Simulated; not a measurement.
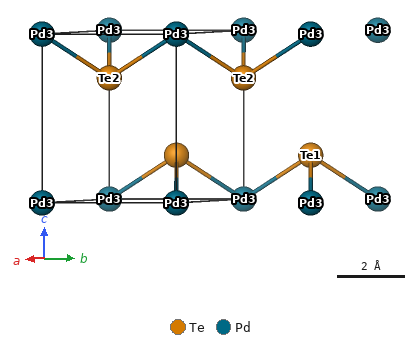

The structure (ball-and-stick view of the cell of the calculation, repeated 1 × 2 × 1, seen at an oblique angle; atoms are numbered from 1 in the order of the input). An atom can appear more than once, as a periodic image.

PdTe2: elastic-constant calculation (part 1 of 2)

PdTe2 (P-3m1, 3 atoms in the cell), computed with DFT, PBEsol, all-electron LAPW, scalar-relativistic; elastic constants from stresses of strained cells, no spin polarisation.

The structure derives from an entry of the Crystallography Open Database. It belongs to a series of runs on one base structure; here: ions clamped. Figures and captions count atoms from 1; the log counts them from 0 in places.

The input:
```yaml
crystal:
  lattice:
    - [4.03821574091, 0.0, 0.0]
    - [-2.01910787046, 3.49719741759, 0.0]
    - [0.0, 0.0, 5.0794426073]
  atoms:
    - { symbol: Te, position: [0.333333333333, 0.666666666667, 0.267076615858] }
    - { symbol: Te, position: [0.666666666667, 0.333333333333, 0.732923384142] }
    - { symbol: Pd, position: [0.0, 0.0, 0.0] }
kpoints:
  mp_grid: { grid: [10, 10, 6] }
scf:
  occupations: { method: fermi_dirac, width: 0.1 }
hamiltonian:
  xc: pbesol
  pseudopotentials: { kind: all_electron, lapw: { basis_error: 0.0005 } }
elastic:
  mode: clamped_ion
  stencil: two_point
  amplitude: 0.005
```

Launch command:
```bash
dft run input.yaml --threads 2 --pin off --max-ram 5120MiB --backend cpu --events-out ev --progress --plain --runs-dir out
```

Output:
```
LAPW: plane waves up to 9.164 Å⁻¹, error target 5.0e-4 eV per atom; small_component_spin mean_spin; Pd in spheres of 1.308 Å, 28 of its electrons in bands, Dirac shells []; Te in spheres of 1.309 Å, 24 of its electrons in bands, Dirac shells [] (how accurate: hamiltonian.pseudopotentials.lapw.basis_error, Limitations)
Engine: dft, x86_64-unknown-linux-gnu
Pseudopotentials: kind: all_electron
Pseudopotential: Te, LAPW, valence charge 24, lapw/all_electron/scalar/gaussian/Te, Koelling and Harmon's equation, gaussian nucleus
Pseudopotential: Pd, LAPW, valence charge 28, lapw/all_electron/scalar/gaussian/Pd, Koelling and Harmon's equation, gaussian nucleus
Functional definition: PBEsol
  exchange = pbesol_x
  correlation = pbesol_c
Crystal: 3 atoms, lattice volume = 71.734 Å³
Basis set: ecut = 319.9885773852377 eV, 921 PW (Γ), exchange–correlation at level 2
Bands: 46, of which v1, the nominal top of the filled ones, is band 38 counted from 1 (37 counted from 0)
Symmetry: 12 space group operations
Space group: P-3m1 (ITA 164), of the structure as read, at distance tolerance 4.2e-5 Å
k-points: 72 of 600
Non-local potential: Te, projectors of the file, none
Non-local potential: Pd, projectors of the file, none
Initial density: superposition of atomic densities (chi_scale 0.1, normalization cell, long waves kept (reshape's long-wave potential 0.00 eV rms))
Initial wavefunctions: plane waves of lowest kinetic energy (no species holds an atomic orbital)
Functional: x = pbesol(κ = 0.804, μ = 0.12345679012345678), c = pbesol(β = 0.046)
iter 1 solved again at ethr=1.07e-2 eV; its pass at ethr=1.00e-1 eV (dr2=8.15e0 eV) is discarded
SCF iter   1: F=—  HF=-506856.555124 eV  |F-HF|=—  |Δ(HF+E_count)|=         —  Δρ=7.51e-2  dr2=8.15e0  ethr=1.07e-2  ⟨swp⟩=2.0  Hψ=21296  notcnv=0
preconditioner: auto → LDOS  [metal: Δε(μ)=0.169 eV  Ē_g=10.090 eV  σ=0.100 eV  W_gap=0.40  n_scr=22 (ndim 8)  ℏωp=20.6 eV  f_vac=0.041  D(μ)=0.62/eV (n_scr^D=2)  β→1.0]
SCF iter   2: F=—  HF=-506858.764776 eV  |F-HF|=—  |Δ(HF+E_count)|=    2.21e0  Δρ=5.70e-2  dr2=4.70e0  ethr=1.07e-2  ⟨swp⟩=3.0  Hψ=9611  notcnv=0
SCF iter   3: F=—  HF=-506853.739476 eV  |F-HF|=—  |Δ(HF+E_count)|=    5.03e0  Δρ=1.92e-2  dr2=6.73e-1  ethr=6.18e-3  ⟨swp⟩=2.0  Hψ=8894  notcnv=0
iter 4 solved again at ethr=8.43e-5 eV; its pass at ethr=8.86e-4 eV (dr2=6.40e-2 eV) is discarded
SCF iter   4: F=—  HF=-506853.527077 eV  |F-HF|=—  |Δ(HF+E_count)|=         —  Δρ=6.06e-3  dr2=6.40e-2  ethr=8.43e-5  ⟨swp⟩=2.0  Hψ=16566  notcnv=0
the basis was enlarged: its passes take 702.4 KiB over the memory plan, 2 of 2 planned eigensolver slots
SCF iter   5: F=—  HF=-506853.515097 eV  |F-HF|=—  |Δ(HF+E_count)|=   1.20e-2  Δρ=3.08e-3  dr2=1.33e-2  ethr=8.42e-5  ⟨swp⟩=2.0  Hψ=9293  notcnv=0
SCF iter   6: F=—  HF=-506853.511656 eV  |F-HF|=—  |Δ(HF+E_count)|=   3.44e-3  Δρ=1.88e-3  dr2=6.03e-3  ethr=1.75e-5  ⟨swp⟩=2.0  Hψ=9270  notcnv=0
SCF iter   7: F=—  HF=-506853.509983 eV  |F-HF|=—  |Δ(HF+E_count)|=   1.67e-3  Δρ=5.91e-4  dr2=6.05e-4  ethr=7.93e-6  ⟨swp⟩=2.0  Hψ=9269  notcnv=0
SCF iter   8: F=—  HF=-506853.509801 eV  |F-HF|=—  |Δ(HF+E_count)|=   1.82e-4  Δρ=6.28e-5  dr2=7.24e-6  ethr=7.96e-7  ⟨swp⟩=2.0  Hψ=9270  notcnv=0
SCF iter   9: F=—  HF=-506853.509798 eV  |F-HF|=—  |Δ(HF+E_count)|=   2.39e-6  Δρ=1.23e-5  dr2=2.55e-7  ethr=9.52e-9  ⟨swp⟩=2.0  Hψ=9270  notcnv=0
SCF iter  10: F=—  HF=-506853.509798 eV  |F-HF|=—  |Δ(HF+E_count)|=   8.62e-8  Δρ=1.56e-6  dr2=1.40e-9  ethr=3.36e-10  ⟨swp⟩=2.0  Hψ=9270  notcnv=0
SCF iter  11: F=—  HF=-506853.509798 eV  |F-HF|=—  |Δ(HF+E_count)|=  5.82e-11  Δρ=1.54e-7  dr2=1.40e-11  ethr=8.95e-12 (applied; sched 1.85e-12)  ⟨swp⟩=2.0  Hψ=9270  notcnv=0
SCF iter  12: F=—  HF=-506853.509798 eV  |F-HF|=—  |Δ(HF+E_count)|=  2.33e-10  Δρ=3.59e-8  dr2=6.97e-13  ethr=8.95e-12 (applied; sched 1.00e-12)  ⟨swp⟩=2.0  Hψ=9270  notcnv=0
SCF iter  13: F=-506853.509798 eV  HF=-506853.509798 eV  |F-HF|=5.82e-11  |Δ(HF+E_count)|=  5.82e-11  Δρ=9.54e-9  dr2=3.93e-14  ethr=8.95e-12 (applied; sched 1.00e-12)  ⟨swp⟩=2.0  Hψ=9270  notcnv=0
SCF 1 converged in 13 iterations: F = -506853.509798 eV  dr2 = 3.93e-14
Crystal: 3 atoms, lattice volume = 71.375 Å³
Basis set: ecut = 321.0596701056563 eV, 921 PW (Γ), exchange–correlation at level 2
Symmetry: 4 space group operations
k-points: 172 of 600
Initial density: handed on by an earlier stage of this run
Initial wavefunctions: plane waves of lowest kinetic energy (no species holds an atomic orbital; no wavefunctions were taken with the density)
iter 1 solved again at ethr=7.94e-8 eV; its pass at ethr=1.00e-1 eV (dr2=6.03e-5 eV) is discarded
SCF iter   1: F=—  HF=-506853.508785 eV  |F-HF|=—  |Δ(HF+E_count)|=         —  Δρ=2.14e-4  dr2=5.38e-5  ethr=7.94e-8  ⟨swp⟩=5.0  Hψ=67161  notcnv=0
preconditioner: auto → LDOS  [metal: Δε(μ)=0.016 eV  Ē_g=10.653 eV  σ=0.100 eV  W_gap=0.04  n_scr=22 (ndim 8)  ℏωp=20.6 eV  f_vac=0.043  D(μ)=1.60/eV (n_scr^D=8)  β→1.0]
SCF iter   2: F=—  HF=-506853.508767 eV  |F-HF|=—  |Δ(HF+E_count)|=   1.83e-5  Δρ=8.56e-5  dr2=7.08e-6  ethr=7.08e-8  ⟨swp⟩=3.0  Hψ=23581  notcnv=0
SCF iter   3: F=—  HF=-506853.508762 eV  |F-HF|=—  |Δ(HF+E_count)|=   5.22e-6  Δρ=2.38e-5  dr2=7.22e-7  ethr=9.31e-9  ⟨swp⟩=3.0  Hψ=22980  notcnv=0
iter 4 solved again at ethr=3.08e-11 eV; its pass at ethr=9.50e-10 eV (dr2=2.34e-8 eV) is discarded
SCF iter   4: F=—  HF=-506853.508761 eV  |F-HF|=—  |Δ(HF+E_count)|=   6.98e-7  Δρ=5.36e-6  dr2=2.33e-8  ethr=3.08e-11  ⟨swp⟩=2.0  Hψ=38457  notcnv=0
SCF iter   5: F=—  HF=-506853.508761 eV  |F-HF|=—  |Δ(HF+E_count)|=   8.27e-9  Δρ=1.64e-6  dr2=2.81e-9  ethr=3.06e-11  ⟨swp⟩=2.1  Hψ=22164  notcnv=0
SCF iter   6: F=—  HF=-506853.508761 eV  |F-HF|=—  |Δ(HF+E_count)|=  5.82e-11  Δρ=4.01e-7  dr2=1.07e-10  ethr=8.95e-12 (applied; sched 3.70e-12)  ⟨swp⟩=2.0  Hψ=22150  notcnv=0
SCF iter   7: F=—  HF=-506853.508761 eV  |F-HF|=—  |Δ(HF+E_count)|=   1.40e-9  Δρ=9.39e-8  dr2=6.42e-12  ethr=8.95e-12 (applied; sched 1.00e-12)  ⟨swp⟩=2.0  Hψ=22150  notcnv=0
SCF iter   8: F=—  HF=-506853.508761 eV  |F-HF|=—  |Δ(HF+E_count)|=  2.91e-10  Δρ=3.08e-8  dr2=5.34e-13  ethr=8.95e-12 (applied; sched 1.00e-12)  ⟨swp⟩=2.0  Hψ=22150  notcnv=0
SCF iter   9: F=-506853.508761 eV  HF=-506853.508761 eV  |F-HF|=6.40e-10  |Δ(HF+E_count)|=  2.91e-10  Δρ=7.22e-9  dr2=3.96e-14  ethr=8.95e-12 (applied; sched 1.00e-12)  ⟨swp⟩=2.0  Hψ=22150  notcnv=0
SCF 2 converged in 9 iterations: F = -506853.508761 eV  dr2 = 3.96e-14
Crystal: 3 atoms, lattice volume = 72.093 Å³
Basis set: ecut = 318.92637341748053 eV, 921 PW (Γ), exchange–correlation at level 2
iter 1 solved again at ethr=9.20e-8 eV; its pass at ethr=1.00e-1 eV (dr2=6.99e-5 eV) is discarded
SCF iter   1: F=—  HF=-506853.509025 eV  |F-HF|=—  |Δ(HF+E_count)|=         —  Δρ=2.15e-4  dr2=5.49e-5  ethr=9.20e-8  ⟨swp⟩=5.0  Hψ=66789  notcnv=0
preconditioner: auto → LDOS  [metal: Δε(μ)=0.015 eV  Ē_g=10.584 eV  σ=0.100 eV  W_gap=0.04  n_scr=22 (ndim 8)  ℏωp=20.5 eV  f_vac=0.043  D(μ)=1.61/eV (n_scr^D=8)  β→1.0]
SCF iter   2: F=—  HF=-506853.509007 eV  |F-HF|=—  |Δ(HF+E_count)|=   1.84e-5  Δρ=8.51e-5  dr2=7.07e-6  ethr=7.23e-8  ⟨swp⟩=3.0  Hψ=23533  notcnv=0
SCF iter   3: F=—  HF=-506853.509002 eV  |F-HF|=—  |Δ(HF+E_count)|=   4.97e-6  Δρ=2.41e-5  dr2=7.53e-7  ethr=9.30e-9  ⟨swp⟩=3.0  Hψ=23032  notcnv=0
iter 4 solved again at ethr=3.12e-11 eV; its pass at ethr=9.91e-10 eV (dr2=2.37e-8 eV) is discarded
SCF iter   4: F=—  HF=-506853.509001 eV  |F-HF|=—  |Δ(HF+E_count)|=   7.33e-7  Δρ=5.32e-6  dr2=2.36e-8  ethr=3.12e-11  ⟨swp⟩=2.0  Hψ=38459  notcnv=0
SCF iter   5: F=—  HF=-506853.509001 eV  |F-HF|=—  |Δ(HF+E_count)|=   6.64e-9  Δρ=1.62e-6  dr2=2.80e-9  ethr=3.10e-11  ⟨swp⟩=2.1  Hψ=22166  notcnv=0
SCF iter   6: F=—  HF=-506853.509001 eV  |F-HF|=—  |Δ(HF+E_count)|=  6.98e-10  Δρ=3.97e-7  dr2=1.08e-10  ethr=8.96e-12 (applied; sched 3.69e-12)  ⟨swp⟩=2.0  Hψ=22151  notcnv=0
SCF iter   7: F=—  HF=-506853.509001 eV  |F-HF|=—  |Δ(HF+E_count)|=  1.16e-10  Δρ=9.52e-8  dr2=6.62e-12  ethr=8.96e-12 (applied; sched 1.00e-12)  ⟨swp⟩=2.0  Hψ=22151  notcnv=0
SCF iter   8: F=—  HF=-506853.509001 eV  |F-HF|=—  |Δ(HF+E_count)|=  6.40e-10  Δρ=3.20e-8  dr2=6.51e-13  ethr=8.96e-12 (applied; sched 1.00e-12)  ⟨swp⟩=2.0  Hψ=22151  notcnv=0
SCF iter   9: F=-506853.509001 eV  HF=-506853.509001 eV  |F-HF|=1.16e-10  |Δ(HF+E_count)|=  3.49e-10  Δρ=7.63e-9  dr2=4.21e-14  ethr=8.96e-12 (applied; sched 1.00e-12)  ⟨swp⟩=2.0  Hψ=22151  notcnv=0
SCF 3 converged in 9 iterations: F = -506853.509001 eV  dr2 = 4.21e-14
Basis set: ecut = 321.05967010565644 eV, 921 PW (Γ), exchange–correlation at level 2
iter 1 solved again at ethr=1.40e-7 eV; its pass at ethr=1.00e-1 eV (dr2=1.06e-4 eV) is discarded
SCF iter   1: F=—  HF=-506853.509265 eV  |F-HF|=—  |Δ(HF+E_count)|=         —  Δρ=1.66e-4  dr2=8.33e-5  ethr=1.40e-7  ⟨swp⟩=4.8  Hψ=27768  notcnv=0
preconditioner: auto → LDOS  [metal: Δε(μ)=0.017 eV  Ē_g=10.646 eV  σ=0.100 eV  W_gap=0.04  n_scr=22 (ndim 8)  ℏωp=20.6 eV  f_vac=0.043  D(μ)=1.60/eV (n_scr^D=8)  β→1.0]
SCF iter   2: F=—  HF=-506853.509248 eV  |F-HF|=—  |Δ(HF+E_count)|=   1.72e-5  Δρ=1.32e-4  dr2=2.26e-5  ethr=1.10e-7  ⟨swp⟩=3.0  Hψ=10039  notcnv=0
iter 3 solved again at ethr=1.28e-9 eV; its pass at ethr=2.98e-8 eV (dr2=9.71e-7 eV) is discarded
SCF iter   3: F=—  HF=-506853.509232 eV  |F-HF|=—  |Δ(HF+E_count)|=   1.55e-5  Δρ=2.17e-5  dr2=9.54e-7  ethr=1.28e-9  ⟨swp⟩=2.0  Hψ=16334  notcnv=0
SCF iter   4: F=—  HF=-506853.509232 eV  |F-HF|=—  |Δ(HF+E_count)|=   5.02e-7  Δρ=7.08e-6  dr2=2.10e-8  ethr=1.25e-9  ⟨swp⟩=2.0  Hψ=9272  notcnv=0
SCF iter   5: F=—  HF=-506853.509232 eV  |F-HF|=—  |Δ(HF+E_count)|=   6.93e-9  Δρ=1.56e-6  dr2=1.91e-9  ethr=2.77e-11  ⟨swp⟩=2.7  Hψ=9327  notcnv=0
SCF iter   6: F=—  HF=-506853.509232 eV  |F-HF|=—  |Δ(HF+E_count)|=  3.49e-10  Δρ=4.90e-7  dr2=1.23e-10  ethr=8.95e-12 (applied; sched 2.51e-12)  ⟨swp⟩=2.0  Hψ=9269  notcnv=0
SCF iter   7: F=—  HF=-506853.509232 eV  |F-HF|=—  |Δ(HF+E_count)|=    0.00e0  Δρ=9.67e-8  dr2=4.77e-12  ethr=8.95e-12 (applied; sched 1.00e-12)  ⟨swp⟩=2.0  Hψ=9269  notcnv=0
SCF iter   8: F=—  HF=-506853.509232 eV  |F-HF|=—  |Δ(HF+E_count)|=  3.49e-10  Δρ=2.12e-8  dr2=2.50e-13  ethr=8.95e-12 (applied; sched 1.00e-12)  ⟨swp⟩=2.0  Hψ=9269  notcnv=0
SCF iter   9: F=-506853.509232 eV  HF=-506853.509232 eV  |F-HF|=3.49e-10  |Δ(HF+E_count)|=  5.82e-11  Δρ=4.60e-9  dr2=1.20e-14  ethr=8.95e-12 (applied; sched 1.00e-12)  ⟨swp⟩=2.0  Hψ=9269  notcnv=0
SCF 4 converged in 9 iterations: F = -506853.509232 eV  dr2 = 1.20e-14
iter 1 solved again at ethr=1.09e-7 eV; its pass at ethr=1.00e-1 eV (dr2=8.32e-5 eV) is discarded
```

Time and hardware: the PBEsol elastic-constant run behind this (3 atoms in its input) took 6.6 min (wall time) on 2 threads of Intel Xeon Platinum 8259CL (Skylake/Cascade Lake), with a peak memory of 1.7 GiB. The host was shared with other jobs. The program was a development build.
